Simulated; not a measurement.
**Charge state −1 of Ca_Mg in MgO (Fm-3m)**

Aim: the structure, spin and electronic states of Ca_Mg in MgO (Fm-3m) with charge −1. The model is a cell of 54 host atoms with 1 Mg taken out and 1 Ca put in.

Program: an electronic-structure code. Level of theory: plane-wave PAW DFT, r2SCAN; relaxation and single points of a defect supercell at fixed charge in a uniform background. Results are calculated unless marked as measured.

## 1. Set-up

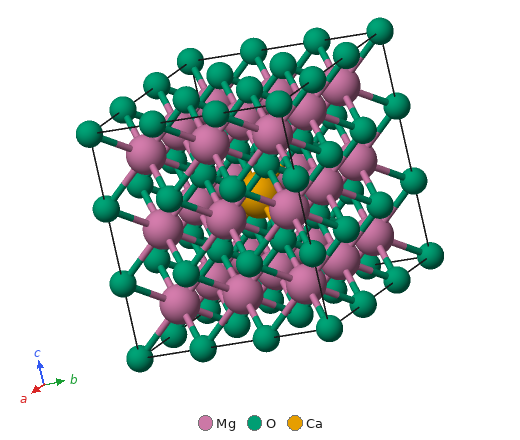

The cell as given, slightly off an axis (magnesium pink, oxygen teal, calcium orange). Bonds to atoms that aren't drawn are left out. Some periodic images of atoms are drawn too.

The cell holds 54 atoms: 26 Mg, 27 O and 1 Ca. Its edges and angles: a = 8.925 Å, b = 8.925 Å, c = 8.925 Å, α = 60.0°, β = 60.0°, γ = 60.0°. It derives from MgO (space group Fm-3m). Nearest the centre at fractional (0.667, 0.667, 0.333): Ca51 at 0.00 Å, O28 at 2.10 Å, O44 at 2.10 Å, O32 at 2.10 Å, O34 at 2.10 Å, O46 at 2.10 Å, O50 at 2.10 Å, Mg9 at 2.98 Å. The cell carries charge −1.

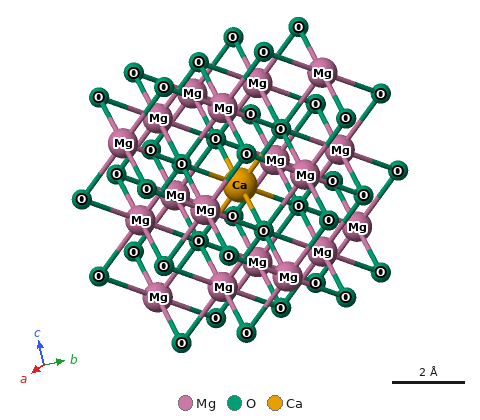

The atoms within 5 Å of the centre.

Known beforehand: the electronic dielectric constant, 3.24, and the static one, 10.37, from a response run on this crystal (DFPT, PBEsol) at that run's own cell.

The cell's shortest repeat is 8.9 Å.

The run is spin-polarised, with the moment locked to 1 μB.

## 2. Geometry, r2SCAN

Random displacements of about 0.05 Å break the site symmetry at the start, so that the relaxation can reach a distorted minimum if there is one. Forces are taken at one point at (¼, ¼, ¼). The cell holds 1 electron more than the neutral one, with a uniform background that keeps it neutral on the whole. The electron count is odd, so at least one spin is unpaired; this run locks the moment at 1 μB.

File qm1_M1.relax/input.yaml:

```yaml
crystal:
  lattice:
    - [0.0, 6.31124291, 6.31124291]
    - [6.31124291, 0.0, 6.31124291]
    - [6.31124291, 6.31124291, 0.0]
  atoms:
    - { symbol: Mg, position: [0.0, 0.0, 0.0] }
    - { symbol: O, position: [0.16666667, 0.16666667, 0.16666667] }
    - { symbol: Mg, position: [0.0, 0.0, 0.33333333] }
    - { symbol: O, position: [0.16666667, 0.16666667, 0.5] }
    - { symbol: Mg, position: [0.0, 0.0, 0.66666667] }
    - { symbol: O, position: [0.16666667, 0.16666667, 0.83333333] }
    - { symbol: Mg, position: [0.0, 0.33333333, 0.0] }
    - { symbol: O, position: [0.16666667, 0.5, 0.16666667] }
    - { symbol: Mg, position: [0.0, 0.33333333, 0.33333333] }
    - { symbol: O, position: [0.16666667, 0.5, 0.5] }
    - { symbol: Mg, position: [0.0, 0.33333333, 0.66666667] }
    - { symbol: O, position: [0.16666667, 0.5, 0.83333333] }
    - { symbol: Mg, position: [0.0, 0.66666667, 0.0] }
    - { symbol: O, position: [0.16666667, 0.83333333, 0.16666667] }
    - { symbol: Mg, position: [0.0, 0.66666667, 0.33333333] }
    - { symbol: O, position: [0.16666667, 0.83333333, 0.5] }
    - { symbol: Mg, position: [0.0, 0.66666667, 0.66666667] }
    - { symbol: O, position: [0.16666667, 0.83333333, 0.83333333] }
    - { symbol: Mg, position: [0.33333333, 0.0, 0.0] }
    - { symbol: O, position: [0.5, 0.16666667, 0.16666667] }
    - { symbol: Mg, position: [0.33333333, 0.0, 0.33333333] }
    - { symbol: O, position: [0.5, 0.16666667, 0.5] }
    - { symbol: Mg, position: [0.33333333, 0.0, 0.66666667] }
    - { symbol: O, position: [0.5, 0.16666667, 0.83333333] }
    - { symbol: Mg, position: [0.33333333, 0.33333333, 0.0] }
    - { symbol: O, position: [0.5, 0.5, 0.16666667] }
    - { symbol: Mg, position: [0.33333333, 0.33333333, 0.33333333] }
    - { symbol: O, position: [0.5, 0.5, 0.5] }
    - { symbol: Mg, position: [0.33333333, 0.33333333, 0.66666667] }
    - { symbol: O, position: [0.5, 0.5, 0.83333333] }
    - { symbol: Mg, position: [0.33333333, 0.66666667, 0.0] }
    - { symbol: O, position: [0.5, 0.83333333, 0.16666667] }
    - { symbol: Mg, position: [0.33333333, 0.66666667, 0.33333333] }
    - { symbol: O, position: [0.5, 0.83333333, 0.5] }
    - { symbol: Mg, position: [0.33333333, 0.66666667, 0.66666667] }
    - { symbol: O, position: [0.5, 0.83333333, 0.83333333] }
    - { symbol: Mg, position: [0.66666667, 0.0, 0.0] }
    - { symbol: O, position: [0.83333333, 0.16666667, 0.16666667] }
    - { symbol: Mg, position: [0.66666667, 0.0, 0.33333333] }
    - { symbol: O, position: [0.83333333, 0.16666667, 0.5] }
    - { symbol: Mg, position: [0.66666667, 0.0, 0.66666667] }
    - { symbol: O, position: [0.83333333, 0.16666667, 0.83333333] }
    - { symbol: Mg, position: [0.66666667, 0.33333333, 0.0] }
    - { symbol: O, position: [0.83333333, 0.5, 0.16666667] }
    - { symbol: Mg, position: [0.66666667, 0.33333333, 0.33333333] }
    - { symbol: O, position: [0.83333333, 0.5, 0.5] }
    - { symbol: Mg, position: [0.66666667, 0.33333333, 0.66666667] }
    - { symbol: O, position: [0.83333333, 0.5, 0.83333333] }
    - { symbol: Mg, position: [0.66666667, 0.66666667, 0.0] }
    - { symbol: O, position: [0.83333333, 0.83333333, 0.16666667] }
    - { symbol: Ca, position: [0.66666667, 0.66666667, 0.33333333] }
    - { symbol: O, position: [0.83333333, 0.83333333, 0.5] }
    - { symbol: Mg, position: [0.66666667, 0.66666667, 0.66666667] }
    - { symbol: O, position: [0.83333333, 0.83333333, 0.83333333] }
  host:
    repeats: [3, 3, 3]
    atoms:
      - { symbol: Mg, position: [0.0, 0.0, 0.0] }
      - { symbol: O, position: [0.5, 0.5, 0.5] }
total_charge: -1
basis:
  ecutwfc: 500
  xc_grid: 2
hamiltonian:
  xc: r2scan
  pseudopotentials: { kind: paw, paw: { folder: soft_1 } }
kpoints:
  mp_grid: { grid: [1, 1, 1], shift: [0.25, 0.25, 0.25] }
magnetization:
  spin_polarized: true
  initial_magnetization: 1
  spin_locking: { lock_magnetization: hard }
scf:
  occupations: { method: fixed }
  max_iter: 100
output:
  forces: true
  charged_corrections:
    epsilon: 3.24
    static_epsilon: 10.37
    defect_position: [0.666667, 0.666667, 0.333333]
relax:
  f_tol: 0.02
  max_steps: 80
  random_displacement: { amplitude: 0.05, seed: 1635 }
checkpoint:
  write: "../qm1_M1.relax.run"
  compress: false
  write_wavefunctions: true
  write_every: 100000
```

Started as:

```console
dft run input.yaml --threads 4 --pin off --max-ram 7536MiB --backend cpu --events-out ev --progress --plain --runs-dir out
```

Numbers of over 12 decimals in the logs are rounded to 6 here.

The program printed:

```text
[... repeated set-up lines and file paths are left out, and long positions are rounded to six places ...]
Warning: This run holds its total moment fixed (magnetization.spin_locking.lock_magnetization: hard) and mixes its density by anderson or broyden (scf.mixing.algorithm, typed or taken by auto). [...]
Engine: dft, aarch64-unknown-linux-gnu
Pseudopotentials: kind: paw
Pseudopotential: Mg, paw, valence charge 10, recommended cutoff 500 eV (meta_gga), soft_1/Mg.paw
Pseudopotential: O, paw, valence charge 6, recommended cutoff 500 eV (meta_gga), soft_1/O.paw
Pseudopotential: Ca, paw, valence charge 10, recommended cutoff 500 eV (meta_gga), soft_1/Ca.paw
Functional definition: r2SCAN
  parameter k0 = 0.174
  parameter k1 = 0.065
  parameter a1 = 4.9479
  exchange = r2scan_x(k0 = k0, k1 = k1, a1 = a1)
  correlation = r2scan_c
Crystal: 54 atoms, lattice volume = 502.776 Å³
Basis set: ecut = 500 eV, 12675 PW (Γ), exchange–correlation on 144×144×144 points (8 copies of the dense FFT grid, shifted against one another)
Bands: 271, of which v1, the nominal top of the filled ones, is band 217 counted from 1 (216 counted from 0)
Symmetry: 1 space group operations
k-points: 1
Non-local potential: Mg, projectors of the file, l = 0: 3, l = 1: 2, l = 2: 1
Non-local potential: O, projectors of the file, l = 0: 2, l = 1: 2, l = 2: 1
Non-local potential: Ca, projectors of the file, l = 0: 3, l = 1: 2, l = 2: 2
PAW form: soft (Blöchl's): semilocal exchange-correlation on the pseudo side does not see the compensation charge
PAW frozen core: Mg, regenerated for the run's functional (the file was generated under x = pbe(κ = 0.804, μ = 0.219515), c = pbe(β = 0.066725))
PAW frozen core: O, regenerated for the run's functional (the file was generated under x = pbe(κ = 0.804, μ = 0.219515), c = pbe(β = 0.066725))
PAW frozen core: Ca, regenerated for the run's functional (the file was generated under x = pbe(κ = 0.804, μ = 0.219515), c = pbe(β = 0.066725))
PAW one-centre angular grid: Mg, 302 points (default); XC on 224 Gauss nodes
PAW one-centre angular grid: O, 302 points (default); XC on 160 Gauss nodes
PAW one-centre angular grid: Ca, 302 points (default); XC on 160 Gauss nodes
Initial density: superposition of atomic densities (chi_scale 0.1, normalization cell, long waves kept (reshape's long-wave potential 0.08 eV rms))
Starting moments: Σ|m| = 1 μB on 54 of 54 sites
Initial wavefunctions: pseudopotential atomic-orbital guess
Functional: x = r2scan, c = r2scan; τ floored in thin density (d = 2e-4 eV/Å³)
SCF iter   1: F=—  HF=-67323.715603 eV  |F-HF|=—  |Δ(HF+E_count)|=         —  Δρ=3.94e-2 (↑3.58e-2 ↓3.94e-2)  dr2=2.07e1  dr2_τ=5.17e-1  dr2_m=2.16e-2  M=1.000 μB ∫|m|=1.001 μB  β_m=1.20  ethr=3.10e-3  ⟨swp⟩=7.0  Hψ=1582  notcnv=0  defer=102
preconditioner: auto → Resta (q_TF=auto, 2.661 Å⁻¹)  ε∞=3.1  [insulator: Δε(μ)=0.143 eV  Ē_g=16.855 eV  n_scr=168 (ndim 8)  ℏωp=24.4 eV  f_vac=0.000  ε∞_Penn≈3.1]
spin=Collinear: Resta preconditioning applied to the charge; magnetization (m = ρ↑ − ρ↓) channel mixes plain (no charge-response kernel on spin).
SCF iter   2: F=—  HF=-67328.590050 eV  |F-HF|=—  |Δ(HF+E_count)|=    4.87e0  Δρ=2.64e-2 (↑2.64e-2 ↓2.59e-2)  dr2=9.82e0  dr2_τ=8.18e-2  dr2_m=2.63e-3  M=1.000 μB ∫|m|=1.037 μB  β_m=1.20  ethr=3.10e-3  ⟨swp⟩=4.5  Hψ=899  notcnv=0  defer=102  κ⁻¹=1.0e0(r=1)
SCF iter   3: F=—  HF=-67331.563563 eV  |F-HF|=—  |Δ(HF+E_count)|=    2.97e0  Δρ=1.01e-2 (↑9.50e-3 ↓1.01e-2)  dr2=1.34e0  dr2_τ=2.47e-2  dr2_m=7.54e-3  M=1.000 μB ∫|m|=1.044 μB  β_m=1.20  ethr=2.27e-3  ⟨swp⟩=4.0  Hψ=1423  notcnv=0  defer=102  κ⁻¹=1.0e-1(r=2)
SCF iter   4: F=—  HF=-67332.579995 eV  |F-HF|=—  |Δ(HF+E_count)|=    1.02e0  Δρ=4.49e-3 (↑4.37e-3 ↓4.49e-3)  dr2=1.99e-1  dr2_τ=4.50e-3  dr2_m=1.99e-3  M=1.000 μB ∫|m|=1.031 μB  β_m=1.20  ethr=3.10e-4  ⟨swp⟩=4.0  Hψ=1271  notcnv=0  defer=105  κ⁻¹=1.1e-2(r=3)
SCF iter   5: F=—  HF=-67332.677912 eV  |F-HF|=—  |Δ(HF+E_count)|=   9.79e-2  Δρ=2.16e-3 (↑2.16e-3 ↓2.03e-3)  dr2=4.38e-2  dr2_τ=9.43e-4  dr2_m=1.01e-3  M=1.000 μB ∫|m|=1.027 μB  β_m=1.20  ethr=4.60e-5  ⟨swp⟩=3.0  Hψ=777  notcnv=0  defer=105  κ⁻¹=4.2e-3(r=4)
SCF iter   6: F=—  HF=-67332.700209 eV  |F-HF|=—  |Δ(HF+E_count)|=   2.23e-2  Δρ=5.87e-4 (↑5.87e-4 ↓5.85e-4)  dr2=3.78e-3  dr2_τ=9.38e-5  dr2_m=5.49e-5  M=1.000 μB ∫|m|=1.027 μB  β_m=1.20  ethr=1.01e-5  ⟨swp⟩=4.0  Hψ=888  notcnv=0  defer=105  κ⁻¹=5.5e-4(r=5)
SCF iter   7: F=—  HF=-67332.704167 eV  |F-HF|=—  |Δ(HF+E_count)|=   3.96e-3  Δρ=2.93e-4 (↑2.89e-4 ↓2.93e-4)  dr2=6.46e-4  dr2_τ=2.69e-5  dr2_m=4.55e-6  M=1.000 μB ∫|m|=1.026 μB  β_m=1.20  ethr=8.74e-7  ⟨swp⟩=2.0  Hψ=740  notcnv=0  defer=105  κ⁻¹=8.1e-5(r=6)
SCF iter   8: F=—  HF=-67332.705551 eV  |F-HF|=—  |Δ(HF+E_count)|=   1.38e-3  Δρ=1.75e-4 (↑1.75e-4 ↓1.73e-4)  dr2=2.27e-4  dr2_τ=9.01e-6  dr2_m=4.65e-7  M=1.000 μB ∫|m|=1.026 μB  β_m=1.20  ethr=1.49e-7  ⟨swp⟩=2.0  Hψ=838  notcnv=0  defer=105  κ⁻¹=7.1e-6(r=7)
SCF iter   9: F=—  HF=-67332.706152 eV  |F-HF|=—  |Δ(HF+E_count)|=   6.01e-4  Δρ=4.82e-5 (↑4.82e-5 ↓4.76e-5)  dr2=2.07e-5  dr2_τ=5.09e-7  dr2_m=6.20e-7  M=1.000 μB ∫|m|=1.026 μB  β_m=1.20  ethr=5.24e-8  ⟨swp⟩=2.0  Hψ=879  notcnv=0  defer=105  κ⁻¹=2.1e-6(r=8)
SCF iter  10: F=—  HF=-67332.706177 eV  |F-HF|=—  |Δ(HF+E_count)|=   2.52e-5  Δρ=2.25e-5 (↑2.19e-5 ↓2.25e-5)  dr2=3.34e-6  dr2_τ=7.97e-8  dr2_m=3.02e-8  M=1.000 μB ∫|m|=1.026 μB  β_m=1.20  ethr=2.31e-9  ⟨swp⟩=4.0  Hψ=1476  notcnv=0  κ⁻¹=4.7e-7(r=8)
SCF iter  11: F=-67332.706181 eV  HF=-67332.706180 eV  |F-HF|=1.25e-6  |Δ(HF+E_count)|=   3.02e-6  Δρ=9.66e-6 (↑9.66e-6 ↓9.44e-6)  dr2=5.66e-7  dr2_τ=2.56e-8  dr2_m=6.09e-9  M=1.000 μB ∫|m|=1.026 μB  ethr=7.71e-10  ⟨swp⟩=3.0  Hψ=1375  notcnv=0
SCF 1 converged in 11 iterations: F = -67332.706181 eV  dr2 = 5.66e-7
  greatest PAW one-centre occupation: 1.000 electrons in one spin orbital (limit 2), on the Mg atom at site 44 (counted from 0), in its partial waves of l = 0
relax step   1: F+E_penalty+E_count = -67332.70618143 eV  Δ(F+E_penalty+E_count) = +0.000e0 eV  max|allowed force component| = 2.595e0 eV/Å  Δτ_max = 0.0000 Å  (11 SCF iters, dr2 threshold 1.00e-5 eV, accepted)
[... the SCF cycles and remarks between the steps are left out from here to the last step ...]
relax step   2: F+E_penalty+E_count = -67333.91147731 eV  Δ(F+E_penalty+E_count) = -1.205e0 eV  max|allowed force component| = 6.439e-1 eV/Å  Δτ_max = 0.1078 Å  (7 SCF iters, dr2 threshold 1.00e-4 eV, accepted)
relax step   3: F+E_penalty+E_count = -67334.27125865 eV  Δ(F+E_penalty+E_count) = -3.598e-1 eV  max|allowed force component| = 3.700e-2 eV/Å  Δτ_max = 0.0523 Å  (7 SCF iters, dr2 threshold 2.59e-5 eV, accepted)
SCF iter   1: F=—  HF=-67334.271078 eV  |F-HF|=—  |Δ(HF+E_count)|=         —  Δρ=1.08e-4 (↑1.04e-4 ↓1.08e-4)  dr2=1.73e-4  dr2_τ=5.63e-4  dr2_m=4.66e-7  M=1.000 μB ∫|m|=1.025 μB  β_m=1.20  ethr=5.15e-7  ⟨swp⟩=5.0  Hψ=976  notcnv=0  defer=104
SCF iter   2: F=—  HF=-67334.271033 eV  |F-HF|=—  |Δ(HF+E_count)|=   4.48e-5  Δρ=7.61e-5 (↑7.61e-5 ↓7.61e-5)  dr2=9.40e-5  dr2_τ=1.48e-6  dr2_m=1.94e-8  M=1.000 μB ∫|m|=1.025 μB  β_m=1.20  ethr=4.00e-8  ⟨swp⟩=2.0  Hψ=807  notcnv=0  defer=104  κ⁻¹=1.0e0(r=1)
SCF iter   3: F=—  HF=-67334.271634 eV  |F-HF|=—  |Δ(HF+E_count)|=   6.01e-4  Δρ=3.70e-5 (↑3.70e-5 ↓3.70e-5)  dr2=2.15e-5  dr2_τ=3.92e-7  dr2_m=3.58e-8  M=1.000 μB ∫|m|=1.025 μB  β_m=1.20  ethr=2.17e-8  ⟨swp⟩=2.0  Hψ=658  notcnv=0  defer=100  κ⁻¹=4.6e-2(r=2)
SCF iter   4: F=—  HF=-67334.271640 eV  |F-HF|=—  |Δ(HF+E_count)|=   6.39e-6  Δρ=1.10e-5 (↑1.06e-5 ↓1.10e-5)  dr2=1.36e-6  dr2_τ=2.35e-8  dr2_m=9.68e-9  M=1.000 μB ∫|m|=1.025 μB  β_m=1.20  ethr=4.97e-9  ⟨swp⟩=2.0  Hψ=826  notcnv=0  defer=100  κ⁻¹=9.2e-4(r=3)
SCF iter   5: F=—  HF=-67334.271640 eV  |F-HF|=—  |Δ(HF+E_count)|=   5.20e-7  Δρ=6.38e-6 (↑6.38e-6 ↓5.66e-6)  dr2=3.72e-7  dr2_τ=7.33e-9  dr2_m=8.79e-9  M=1.000 μB ∫|m|=1.025 μB  β_m=1.20  ethr=3.14e-10  ⟨swp⟩=2.0  Hψ=657  notcnv=0  defer=100  κ⁻¹=3.9e-4(r=4)
SCF iter   6: F=—  HF=-67334.271641 eV  |F-HF|=—  |Δ(HF+E_count)|=   1.72e-7  Δρ=2.90e-6 (↑2.54e-6 ↓2.90e-6)  dr2=7.19e-8  dr2_τ=1.78e-9  dr2_m=1.27e-9  M=1.000 μB ∫|m|=1.025 μB  β_m=1.20  ethr=2.31e-11  ⟨swp⟩=2.0  Hψ=1442  notcnv=0  κ⁻¹=7.6e-5(r=5)
SCF iter   7: F=-67334.271641 eV  HF=-67334.271641 eV  |F-HF|=7.68e-9  |Δ(HF+E_count)|=   4.35e-8  Δρ=8.80e-7 (↑8.80e-7 ↓8.45e-7)  dr2=7.50e-9  dr2_τ=2.70e-10  dr2_m=7.03e-11  M=1.000 μB ∫|m|=1.025 μB  ethr=1.66e-11  ⟨swp⟩=3.0  Hψ=1206  notcnv=0
SCF 4 converged in 7 iterations: F = -67334.271641 eV  dr2 = 7.50e-9
relax step   4: F+E_penalty+E_count = -67334.27164068 eV  Δ(F+E_penalty+E_count) = -3.820e-4 eV  max|allowed force component| = 3.703e-3 eV/Å  Δτ_max = 0.0032 Å  (7 SCF iters, accepted)
NSCF: frozen V_eff on 1 k-points
the band table was solved once a step of the walk had ended and its energy, with any forces and stress, was formed, with the checks that follow a solve (2264 applications of the Hamiltonian). They found nothing against the state; [...]
iter 1 solved again at ethr=1.72e-12 eV; its pass at ethr=3.10e-3 eV (dr2=7.46e-9 eV) is discarded
SCF iter   1: F=—  HF=-67334.271641 eV  |F-HF|=—  |Δ(HF+E_count)|=         —  Δρ=8.79e-7 (↑8.79e-7 ↓8.45e-7)  dr2=7.49e-9  dr2_τ=2.69e-10  dr2_m=6.94e-11  M=1.000 μB ∫|m|=1.025 μB  β_m=1.20  ethr=1.72e-12  ⟨swp⟩=2.0  Hψ=1715  notcnv=0
SCF iter   2: F=-67334.271641 eV  HF=-67334.271641 eV  |F-HF|=4.48e-9  |Δ(HF+E_count)|=   4.21e-9  Δρ=6.37e-7 (↑6.33e-7 ↓6.37e-7)  dr2=4.25e-9  dr2_τ=1.25e-10  dr2_m=3.10e-12  M=1.000 μB ∫|m|=1.025 μB  ethr=1.72e-12  ⟨swp⟩=2.0  Hψ=983  notcnv=0
SCF 5 converged in 2 iterations: F = -67334.271641 eV  dr2 = 4.25e-9
NSCF: frozen V_eff on 1 k-points
the band table was solved once a step of the walk had ended and its energy, with any forces and stress, was formed, with the checks that follow a solve (1584 applications of the Hamiltonian). They found nothing against the state; [...]
SCF converged after 2 iterations
Stability not checked: this state was not tested for a lower state beside it, because the mixer in use, unlike msr1, does not test its closes by its own steps (another_mixer; see scf.mixing.algorithm and scf.lower_state_search)
Magnetization: 1.0000 μB (217.0000 up, 216.0000 down)
Absolute magnetization: 1.0249 μB (∫|ρ↑−ρ↓|, with the PAW one-centre terms)
Spin contamination: 0.0001 ħ² per cell (⟨S²⟩ above its minimum at these occupations)
Per-site moments (μB) at R_I (Å): [(0.00418665, 0.830544), (0.00989667, 0.859942), (0.00630056, 0.866981), [... 51 left out ...]
Free energy (F): -67334.271641 eV
Harris-Foulkes:  -67334.271641 eV  (|F-HF|=4.48e-9)
Internal energy: -67334.271641 eV  (E = F + TS)
E sigma→0 (E₀):  -67334.271641 eV
Fermi energy:    14.008524 (↑ 14.008524, ↓ 7.878318) eV
--- Per-component energies (eV) ---
  E_band       = -8135.421527
  E_kinetic    = 6822.142512
  E_local      = -44770.100579  (includes V_loc(G=0)·N_el)
  E_nonlocal   = 6560.493538
  E_hartree    = 14898.396312
  E_xc         = -2782.554498
  E_vxc        = -4004.698731  (∫ρ·V_xc dr)
  E_paw        = -13236.040064  (= ΣΔE_a)
  E_vpaw       = -2794.333335  (= ΣTr[D̂ρ^β])
  E_aug_tail   = 0.007423  (compensation charges beyond the density's cutoff)
  E_vtau       = 254.275545  (kinetic-family band-sum trace: ∫τ·v_τ [+ j·A + Jᵃ·Aᵃ] dr)
  E_ewald      = -34824.851800
  E_core_change = -1.764486  (= ΣΔE_core)
  E_smearing   = -0.000000  (= −TS)
  E_closure    = 0.000000  (closes the sum)
  E_deformation_potential = -18.718271  (in the stress; not in F)
  Σ components = -67334.271641   (vs F -67334.271641, Δ=0.00e0)
--- Forces (eV/Å), atoms counted from 1 ---
  atom   1  Mg    -0.00063585    -0.00036297     0.00167329
  atom   2  O      0.00031698     0.00042718    -0.00005943
  [... 25 atoms left out ...]
  atom  28  O     -0.00393111    -0.00323119     0.00285549
  [... 3 atoms left out ...]
  atom  32  O     -0.00353242     0.00229499    -0.00277925
  [... 1 atom left out ...]
  atom  34  O     -0.00336607     0.00255478     0.00379788
  atom  35  Mg     0.00041865     0.00014788    -0.00124837
  [... 8 atoms left out ...]
  atom  44  O      0.00252244    -0.00310612    -0.00273984
  [... 1 atom left out ...]
  atom  46  O      0.00273479    -0.00220086     0.00356550
  atom  47  Mg     0.00025788     0.00170571    -0.00062286
  [... 2 atoms left out ...]
  atom  50  O      0.00304396     0.00306752    -0.00302592
  atom  51  Ca     0.00056674    -0.00004853    -0.00071744
  [... 1 atom left out ...]
  atom  53  Mg     0.00039798    -0.00055988     0.00092827
  [... 1 atom left out ...]
  max |Σ_I F_I| component: 1.27e-2 eV/Å
--- Charged-cell corrections in eV (Makov–Payne, q = -1.000 e, ε = 10.370) ---
  F (periodic)     = -67334.271641  (uncorrected; the corrections below are reported, never added to it)
  E_corr1          = +0.252188  (monopole, q²α_M/2εL)
  F Makov-Payne    = -67334.019453  (F + E_corr1; no measured alignment; for a localised charge, not one spread in a band: unchecked)
  no potential alignment in this run, which stands beside a crystal: run the host's input off dft write-host-input, and read the two finished runs by dft place-levels (neither reads a slab, a wire or a sheet, whose cell leaves a vacuum)
--- Band table (eV) ---
  k-point 0 ↑: bands = ["-67.0799", "-67.0778", "-67.0778", "-67.0777", [... 263 left out ...] "21.3996", "21.3996", "21.4466", "21.5874"]
  k-point 0 ↓: bands = ["-67.0750", "-67.0729", "-67.0729", "-67.0728", [... 263 left out ...] "21.4824", "21.4824", "21.5318", "21.6436"]
--- Relaxed structure (4 steps of the walk, 4 accepted, 0 SCFs on fresh bases) ---
  F+E_penalty+E_count = -67334.27164068 eV   max|allowed force component| = 3.703e-3 eV/Å
  atoms:
    - { symbol: Mg, position: [0.001334, 0.001035, -0.001404] }
    - { symbol: O, position: [0.166903, 0.166622, 0.166259] }
    [... 25 atoms left out ...]
    - { symbol: O, position: [0.492003, 0.491724, 0.508140] }
    [... 3 atoms left out ...]
    - { symbol: O, position: [0.492016, 0.841745, 0.158109] }
    [... 1 atom left out ...]
    - { symbol: O, position: [0.491790, 0.841530, 0.507931] }
    - { symbol: Mg, position: [0.330469, 0.666638, 0.669457] }
    [... 8 atoms left out ...]
    - { symbol: O, position: [0.842021, 0.491729, 0.158120] }
    [... 1 atom left out ...]
    - { symbol: O, position: [0.841808, 0.491505, 0.507921] }
    - { symbol: Mg, position: [0.666908, 0.330174, 0.669445] }
    [... 2 atoms left out ...]
    - { symbol: O, position: [0.841820, 0.841524, 0.157897] }
    - { symbol: Ca, position: [0.666905, 0.666634, 0.333022] }
    [... 1 atom left out ...]
    - { symbol: Mg, position: [0.666886, 0.666577, 0.669486] }
    [... 1 atom left out ...]
```

Elapsed: 2.1 min, on 4 threads of Arm Neoverse V1, shared host; peak memory 2.4 GiB; 8.2 min of CPU time.

(Part 1 of 2 ends here.)

[Logs are printed without paths, hosts, clocks, repeated set-up lines and the standing remarks that a program may print on its own settings, such as how far it seeks lower states.]

[Hosts, paths, dates, database ids (printed as entryN), source tags and the programs' standing remarks are cut or masked in the printed files.]

[A defect's name tells the site on which it was built; relaxed atoms can leave that site.]

[For some hosts the program warned that the k-mesh of the response run may be too coarse for force constants and the static dielectric constant; such warnings are not shown here.]
